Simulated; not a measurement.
**CaSn (Cmcm): coupling and resistivity by level of theory**

How much do the functional and the lattice constant change phonon scattering in CaSn (Cmcm)? The first relaxation steps of the session are not shown, so no cell shown is the starting entry, unless a step says so.

Calculated with an electronic-structure code; DFT PBEsol, scalar-relativistic, plane waves, PAW, in the first sound run; inputs show where later runs differ.

**1. The cell after earlier relaxation steps**

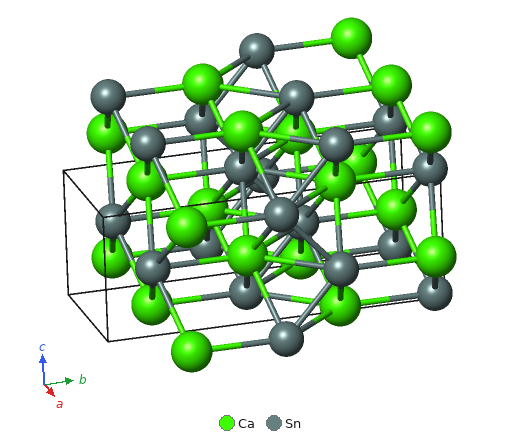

The starting structure, seen slightly off an axis (calcium green, tin teal). 2×1×2 cells are drawn. This picture shows the conventional cell, with its axes. Some periodic images of atoms are drawn too.

**2. Relaxing tightly for phonons**

Phonons are second derivatives about the minimum, so the remaining forces must be small: the thresholds are tightened. Earlier relaxation steps are not shown.

input.yaml reads:

```yaml
crystal:
  lattice:
    - [2.3702431024, -5.7211693177, 0.0]
    - [2.3702431024, 5.7211693177, 0.0]
    - [0.0, 0.0, 4.3277331066]
  atoms:
    - { symbol: Ca, position: [0.1341539944, 0.8658460056, 0.25] }
    - { symbol: Ca, position: [0.8658460056, 0.1341539944, 0.75] }
    - { symbol: Sn, position: [0.4148272752, 0.5851727248, 0.25] }
    - { symbol: Sn, position: [0.5851727248, 0.4148272752, 0.75] }
kpoints:
  mp_grid: { grid: [6, 6, 6] }
hamiltonian:
  xc: pbesol
scf:
  occupations: { method: methfessel_paxton, width: 0.2 }
output:
  forces: true
  stress: true
  eigenvalues: true
relax:
  adjacent_minimum: "off"
  f_tol: 0.001
  max_steps: 60
  cell: { stress_tol: 0.01 }
```

On the command line:

```bash
$ dft run input.yaml --threads 4 --pin off --max-ram 16384MiB --backend cpu --events-out ev --progress --plain --runs-dir out
```

Numbers of over 12 decimals in the logs are rounded to 6 here.

The log of the run:

```text
[the first part of the log is left out]
  E_aug_tail   = -0.000012  (compensation charges beyond the density's cutoff)
  E_ewald      = -3819.549434
  E_core_change = 0.807268  (= ΣΔE_core)
  E_smearing   = -0.001574  (= −TS)
  E_closure    = 0.000000  (closes the sum)
  Σ components = -15489.796985   (vs F -15489.796985, Δ=0.00e0)
--- Forces (eV/Å), atoms counted from 1 ---
  atom   1  Ca     0.00000000     0.00012486     0.00000000
  atom   2  Ca    -0.00000000    -0.00012486    -0.00000000
  atom   3  Sn    -0.00000000    -0.00013396    -0.00000000
  atom   4  Sn     0.00000000     0.00013396     0.00000000
  max |Σ_I F_I| component: 1.73e-18 eV/Å
--- Stress (GPa, compression-positive) ---
       -0.002798       0.000000      -0.000000
        0.000000      -0.001706       0.000000
       -0.000000       0.000000      -0.000219
  P = ⅓ Tr σ = -0.0016 GPa (-0.016 kbar)
--- Band table (eV; the first three rows and the last of 52) ---
  k-point 0: bands = ["-32.5547", "-32.5422", "-13.7400", "-13.6848", "-13.6692", "-13.6447", "-13.6273", "-13.5951", "-12.6618", "-12.5587", "-12.4543", "-12.4494", "-12.4102", "-12.3548", "-12.3540", "-12.3258", "-12.2929", "-12.2661", "-0.8477", "3.0317", "6.1012", "7.1965", "7.5615", "8.7948", "9.3558", "9.5606", "10.8188", "11.5885", "11.6495"]
  k-point 1: bands = ["-32.5536", "-32.5427", "-13.7327", "-13.6882", "-13.6744", "-13.6539", "-13.6309", "-13.6068", "-12.6479", "-12.5406", "-12.4590", "-12.4450", "-12.4159", "-12.3648", "-12.3437", "-12.3282", "-12.2919", "-12.2727", "-0.6173", "2.9472", "6.2829", "6.3159", "7.2507", "8.9706", "9.4721", "9.8884", "10.3957", "10.4938", "11.7196"]
  k-point 2: bands = ["-32.5507", "-32.5444", "-13.7140", "-13.6940", "-13.6856", "-13.6721", "-13.6412", "-13.6311", "-12.6074", "-12.4950", "-12.4932", "-12.4279", "-12.4207", "-12.3941", "-12.3308", "-12.3305", "-12.2900", "-12.2835", "0.0570", "2.2866", "5.7125", "6.6647", "7.4301", "8.3130", "8.3432", "9.2230", "10.5495", "11.2567", "11.9743"]
  k-point 51: bands = ["-32.5472", "-32.5472", "-13.7193", "-13.7193", "-13.6916", "-13.6916", "-13.6233", "-13.6233", "-12.5497", "-12.5497", "-12.4346", "-12.4346", "-12.4261", "-12.4261", "-12.3264", "-12.3264", "-12.2894", "-12.2894", "1.3226", "1.3226", "5.0915", "5.0915", "7.9792", "7.9792", "9.6200", "9.6200", "11.2396", "11.2396", "11.6068"]
--- Relaxed structure (4 steps of the walk, 4 accepted, 1 SCFs on fresh bases) ---
  F+E_penalty+E_count = -15489.79698550 eV   max|allowed force component| = 1.340e-4 eV/Å   (the final SCF, on the basis selected at the relaxed cell)
  cell:  # Å, volume = 117.3824 Å³
    - [2.363729, -5.721421, 0.0]
    - [2.363729, 5.721421, 0.0]
    - [0.0, 0.0, 4.339816]
  atoms:
    - { symbol: Ca, position: [0.134452, 0.865548, 0.25] }
    - { symbol: Ca, position: [0.865548, 0.134452, 0.75] }
    - { symbol: Sn, position: [0.415083, 0.584917, 0.25] }
    - { symbol: Sn, position: [0.584917, 0.415083, 0.75] }
```

Wall time 12 s (4 threads of Arm Neoverse V2, shared host); peak memory 0.52 GiB.

The steps of the relaxation:

```csv
step,energy less that of the first step (eV),largest force component (eV/Å),pressure (GPa),volume (Å³)
1,0.0000,0.0105,0.01,117.37
2,-0.0003,0.0062,0.00,117.39
3,-0.0003,0.0034,-0.01,117.39
4,-0.0003,0.0001,0.00,117.38
5,-0.0003,0.0001,0.00,117.38
```

The log counts 1 steps on a newly chosen plane-wave basis, not all of them marked here; energy and pressure can jump at such steps.

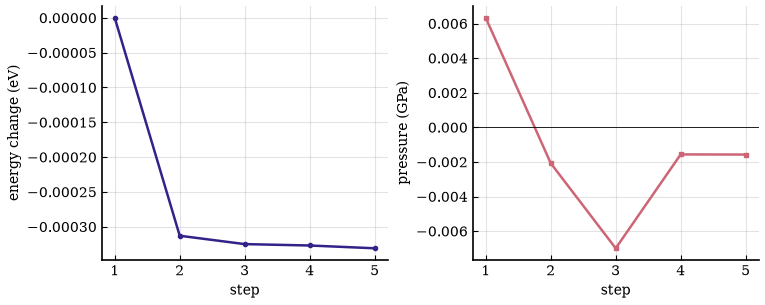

Energy and pressure along the relaxation.

```csv
"conventional cell, symmetrised",before,after,change
a (Å),4.740,4.727,-0.3 %
b (Å),11.442,11.443,+0.0 %
c (Å),4.328,4.340,+0.3 %
volume (Å³/atom),29.34,29.35,+0.0 %
```

The relaxed structure:

```cif
data_structure
_symmetry_space_group_name_H-M 'P 1'
_symmetry_Int_Tables_number 1
_cell_length_a 6.1905
_cell_length_b 6.1905
_cell_length_c 4.3398
_cell_angle_alpha 90.000
_cell_angle_beta 90.000
_cell_angle_gamma 135.105
_cell_volume 117.38
loop_
_atom_site_label
_atom_site_type_symbol
_atom_site_fract_x
_atom_site_fract_y
_atom_site_fract_z
_atom_site_occupancy
Ca1 Ca 0.13445 0.86555 0.25000 1
Ca2 Ca 0.86555 0.13445 0.75000 1
Sn3 Sn 0.41508 0.58492 0.25000 1
Sn4 Sn 0.58492 0.41508 0.75000 1
```

This step gave:

* pressure: -0.001574 GPa
* volume per atom: 29.35 Å³
* metallic on mesh: yes
* gap on the k-mesh: 0 eV

The largest force is now 1.3e-4 eV/Å and the largest stress component 0.0028 GPa.

**3. Relaxing tightly for phonons (LDA, PAW)**

The cell is relaxed at this level, with tight thresholds.

This step: DFT LDA, scalar-relativistic, plane waves, PAW.

Edit input.yaml of step 2 so:

```diff
@@ -13,3 +13,3 @@
 hamiltonian:
-  xc: pbesol
+  xc: lda
 scf:
```

Total energies of two functionals don't compare.

The log of the run:

```text
[the first part of the log is left out]
  E_aug_tail   = -0.000012  (compensation charges beyond the density's cutoff)
  E_ewald      = -3876.067988
  E_core_change = 1.416128  (= ΣΔE_core)
  E_smearing   = -0.001583  (= −TS)
  E_closure    = 0.000000  (closes the sum)
  Σ components = -15307.248153   (vs F -15307.248153, Δ=0.00e0)
--- Forces (eV/Å), atoms counted from 1 ---
  atom   1  Ca     0.00000000    -0.00007299     0.00000000
  atom   2  Ca     0.00000000     0.00007299     0.00000000
  atom   3  Sn     0.00000000     0.00037017     0.00000000
  atom   4  Sn     0.00000000    -0.00037017     0.00000000
  max |Σ_I F_I| component: 0.00e0 eV/Å
--- Stress (GPa, compression-positive) ---
       -0.000433       0.000000       0.000000
        0.000000      -0.001360       0.000000
        0.000000       0.000000       0.001746
  P = ⅓ Tr σ = -0.0000 GPa (-0.000 kbar)
--- Band table (eV; the first three rows and the last of 52) ---
[...]
--- Relaxed structure (5 steps of the walk, 5 accepted, 1 SCFs on fresh bases) ---
[...]
cell:  # Å, volume = 112.5080 Å³
    - [2.328132, -5.636517, 0.0]
    - [2.328132, 5.636517, 0.0]
    - [0.0, 0.0, 4.286818]
  atoms:
    - { symbol: Ca, position: [0.134267, 0.865733, 0.250000] }
    - { symbol: Ca, position: [0.865733, 0.134267, 0.750000] }
    - { symbol: Sn, position: [0.414625, 0.585375, 0.250000] }
    - { symbol: Sn, position: [0.585375, 0.414625, 0.750000] }
```

Elapsed: 13 s, on 4 threads; peak memory 0.5 GiB; 51 s of CPU time.

The steps of the relaxation:

```csv
step,energy less that of the first step (eV),largest force component (eV/Å),pressure (GPa),volume (Å³)
1,0.0000,0.0602,-1.80,117.37
2,-0.0270,0.0521,0.33,111.78
3,-0.0289,0.0142,-0.02,112.55
4,-0.0289,0.0014,-0.01,112.53
5,-0.0289,0.0001,0.00,112.51
6,-0.0286,0.0004,0.00,112.51
```

The log counts 1 steps on a newly chosen plane-wave basis, not all of them marked here; energy and pressure can jump at such steps.

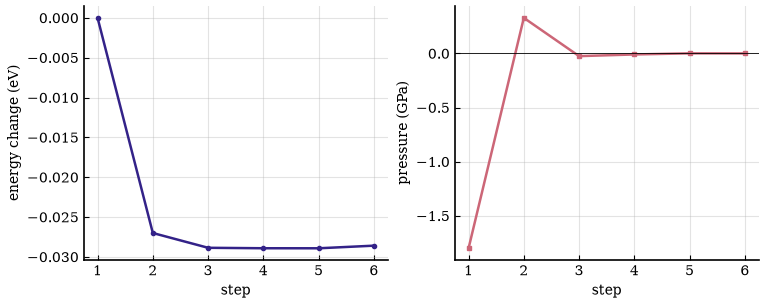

Energy and pressure along the relaxation.

```csv
"conventional cell, symmetrised",before,after,change
a (Å),4.740,4.656,-1.8 %
b (Å),11.442,11.273,-1.5 %
c (Å),4.328,4.287,-0.9 %
volume (Å³/atom),29.34,28.13,-4.1 %
```

Final coordinates:

```cif
data_structure
_symmetry_space_group_name_H-M 'P 1'
_symmetry_Int_Tables_number 1
_cell_length_a 6.0984
_cell_length_b 6.0984
_cell_length_c 4.2868
_cell_angle_alpha 90.000
_cell_angle_beta 90.000
_cell_angle_gamma 135.114
_cell_volume 112.51
loop_
_atom_site_label
_atom_site_type_symbol
_atom_site_fract_x
_atom_site_fract_y
_atom_site_fract_z
_atom_site_occupancy
Ca1 Ca 0.13427 0.86573 0.25000 1
Ca2 Ca 0.86573 0.13427 0.75000 1
Sn3 Sn 0.41462 0.58538 0.25000 1
Sn4 Sn 0.58538 0.41462 0.75000 1
```

Numbers from this step:

```yaml
pressure: -1.59e-5 GPa
volume_per_atom: 28.13 Å³
```

The largest force is now 3.7e-4 eV/Å and the largest stress component 0.0017 GPa, small enough for phonons.

(Continued in part 2 of 4.)

[Logs are printed without paths, hosts, clocks, repeated set-up lines and the standing remarks that a program may print on its own settings, such as how far it seeks lower states.]

[Hosts, paths, dates, database ids (printed as entryN), source tags and the programs' standing remarks are cut or masked in the printed files.]
